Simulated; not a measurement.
## Run report: CH₃NSe, single-point calculation

- system: CH₃NSe
- method: RKS B97M-V/def2-TZVPPD

The geometry is a complex of two molecules. The geometry comes from this level: PBE0-D4/def2-TZVP.

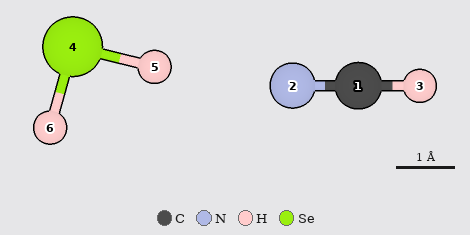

The structure (ball-and-stick view, seen on its broad side; atoms are numbered from 1 in the order of the input).

## Input file
```yaml
crystal:
  periodic: [false, false, false]
  atoms:
    - {symbol: C, position_ang: [-0.073901, -0.313541, -2.305260]}
    - {symbol: N, position_ang: [-0.040388, -0.180984, -1.168694]}
    - {symbol: H, position_ang: [-0.105087, -0.437066, -3.366596]}
    - {symbol: Se, position_ang: [0.353298, 0.868636, 2.555079]}
    - {symbol: H, position_ang: [0.162799, 0.388382, 1.180349]}
    - {symbol: H, position_ang: [-0.296719, -0.325426, 3.105122]}
basis:
  gaussian: {orbitals: "def2-TZVPPD.json"}
hamiltonian: {xc: {name: B97M-V}}
```

Machine: 2 threads of Intel Xeon, 15 GiB of memory available, shared host.

Run as:
```bash
dft run in.yaml --threads 2 --pin off --events-out ev --progress --plain --max-ram 5222MiB
```

## What the program printed
```
Functional definition: B97M-V
  name "B97M-V"
  cite "Mardirossian & Head-Gordon, J. Chem. Phys. 142, 074111 (2015) doi:10.1063/1.4907719"
  cite "Becke, J. Chem. Phys. 107, 8554 (1997) doi:10.1063/1.475007"
  cite "Vydrov & Van Voorhis, J. Chem. Phys. 133, 244103 (2010) doi:10.1063/1.3521275"
  # Of w^i u^j: cxij and so on, Table III.
  parameter cx00 = 1.000
  parameter cx01 = 1.308
  parameter cx02 = 1.901
  parameter cx10 = 0.416
  parameter cx11 = 3.070
  parameter css00 = 1.000
  parameter css02 = -1.855
  parameter css10 = -5.668
  parameter css32 = -20.497
  parameter css42 = -20.364
  parameter cos00 = 1.000
  parameter cos01 = 1.573
  parameter cos03 = -6.298
  parameter cos10 = 2.535
  parameter cos32 = -6.427
  parameter b = 6.0
  parameter c = 0.01
  gx(w, u) = cx00 + cx01*u + cx02*u^2 + (cx10 + cx11*u)*w
  gss(w, u) = css00 + css02*u^2 + css10*w + (css32*w^3 + css42*w^4)*u^2
  gos(w, u) = cos00 + cos01*u + cos03*u^3 + cos10*w + cos32*w^3*u^2
  exchange = spin_sum(e_x_unif_s*gx(b97_w, b97_u_x))
  correlation = spin_sum(e_c_pw_mod_same_spin*gss(b97_w, b97_u_same))
      + integral(e_c_pw_mod_opposite_spin*gos(b97_w_opposite, b97_u_opposite)) + vv10(b, c)
953 factors; their error is unknown
mean field evaluation 1: about -67909.2376 eV, gradient 4.3e1 eV
mean field evaluation 2: about -67898.9414 eV, gradient 7.6e1 eV
mean field evaluation 4: about -67913.2607 eV, gradient 2.8e0 eV
mean field evaluation 8: about -67913.2804 eV, gradient 5.3e-2 eV
mean field evaluation 16: about -67913.2597 eV, gradient 6.3e-5 eV
mean field -67913.25969088 eV, -2495.7662603791 hartree, gradient 6.5e-5 eV, S^2 0.000000; 0 other end points of the search recorded, 0 dependent functions left out
reference -67913.25977338 eV, -2495.7662634108 hartree; 25, 25 occupied and 157, 157 virtual orbitals, 953 factors
Total energy: -67913.25977338 eV, -2495.7662634108 hartree
```

## Summary

| quantity | value |
| --- | --- |
| outcome | converged |
| total energy | −67913.2598 eV |
| SCF solution under orbital rotations | stable |
| wall time | 4.8 s (CPU time 9.2 s) |
| peak memory | 0.39 GiB |
